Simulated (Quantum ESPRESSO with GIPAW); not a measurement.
# ²⁹Si powder pattern of Si₂N₂O at rest

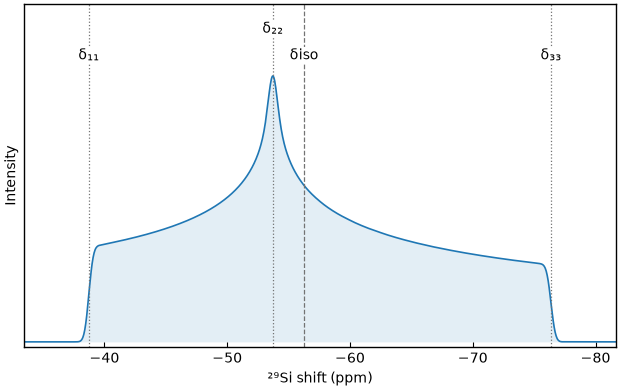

Si₂N₂O, orthorhombic, space group Cmc2₁ (No. 36). Shieldings were computed by the GIPAW method with PBEsol in Quantum ESPRESSO, with the atoms as given. A straight line, fitted to 5 measured shifts of other solids with a scatter of 4.5 ppm, turns shielding into shift; the zero is tetramethylsilane. The plot shows what the Si site would give in a powder that doesn't spin, from the shielding tensor alone; couplings to other nuclei are left out, and 0.69 ppm of broadening is added. The tensor is scaled by the slope of the line, as the shift is.

Each Si atom has one O and three N at 1.65 to 1.76 Å. The pattern's two ends give δ₁₁ = −38.7 ppm and δ₃₃ = −76.4 ppm, its peak δ₂₂ = −53.7 ppm. The span is 37.7 ppm; the mean of the three, −56.3 ppm, is where the line stands under fast magic-angle spinning.

Measured cost of this study's runs, whether or not they are used above (PBEsol, Si2N2O, 10 atoms, k-mesh 3×3×3, cutoff 55 Ry), all on 4 MPI ranks of Intel Xeon Platinum 8488C (Sapphire Rapids), shared host:

| program | run | wall time |
| --- | --- | --- |
| Quantum ESPRESSO's pw.x | SCF | 38 s |
| Quantum ESPRESSO's gipaw.x | NMR shieldings | 2.3 min |

Each time is that of one step. Some steps read the files of earlier runs, which need not all be listed here.

[This study's Quantum ESPRESSO runs used a patched development version (8.0dev).]
